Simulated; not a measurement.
Input

```
crystal:
  lattice:
    - [-1.9113803471, 1.9113803471, 1.6460807549]
    - [1.9113803471, -1.9113803471, 1.6460807549]
    - [1.9113803471, 1.9113803471, -1.6460807549]
  atoms:
    - { symbol: Zr, position: [0.0, 0.0, 0.0] }
basis:
  ecutwfc: 420
kpoints:
  mp_grid: { grid: [20, 20, 20] }
hamiltonian:
  xc: pbe
scf:
  occupations: { method: gaussian, width: 0.15 }
output:
  forces: true
  stress: true
  eigenvalues: true
  write_density: true
  write_potential: true
  elf: true
  volumetric_format: npy
```

Launched as:

```sh
dft run input.yaml --threads 1 --pin off --max-ram 2048MiB --backend cpu --events-out ev --progress --plain --runs-dir out
```

Below, planes, directions and counts refer to the conventional cell (a = 3.82 Å, b = 3.82 Å, c = 3.29 Å, α = 90.00°, β = 90.00°, γ = 90.00°).

Space group I4/mmm; computed pressure about −4 GPa in this cell.

Method: DFT PBE, scalar-relativistic, plane waves, PAW.

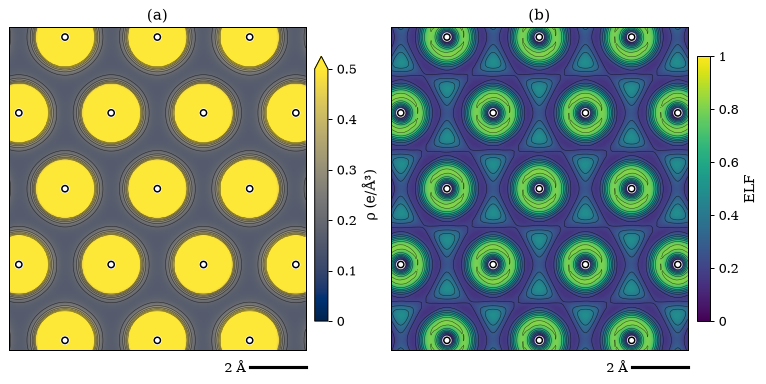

Zr. (a) valence pseudo-density; (b) electron localisation function on the (11̄0) plane of the conventional cell. Circles mark the nuclei in the plane (Zr).

Core electrons are frozen (PAW), and the valence fields are smoothed inside the atomic spheres.

Describe what can be read from this map.

The plane passes through Zr nuclei.
Zr–Zr (3.16 Å): the density is about 0.17 e/Å³ at the midpoint; the ELF is about 0.20 at the midpoint (no shared electron pair shows on this line).
Zr–Zr (3.29 Å): ρ is about 0.17 e/Å³ halfway; the ELF is about 0.25 at the midpoint: no shared electron pair shows on this line.
Between the atoms the lowest density in this plane is 0.16 e/Å³.
The features right at Zr lie inside the PAW spheres, where the map follows smoothed inner orbitals and isn't to be read closely.

Does the calculation give a band gap?

It is gapless in this calculation (a metal or semimetal).

The PBE single point behind this needed 9.3 s (wall time) on one thread of Arm Neoverse V2. The host was shared, so the time is rough. The program was a development build.
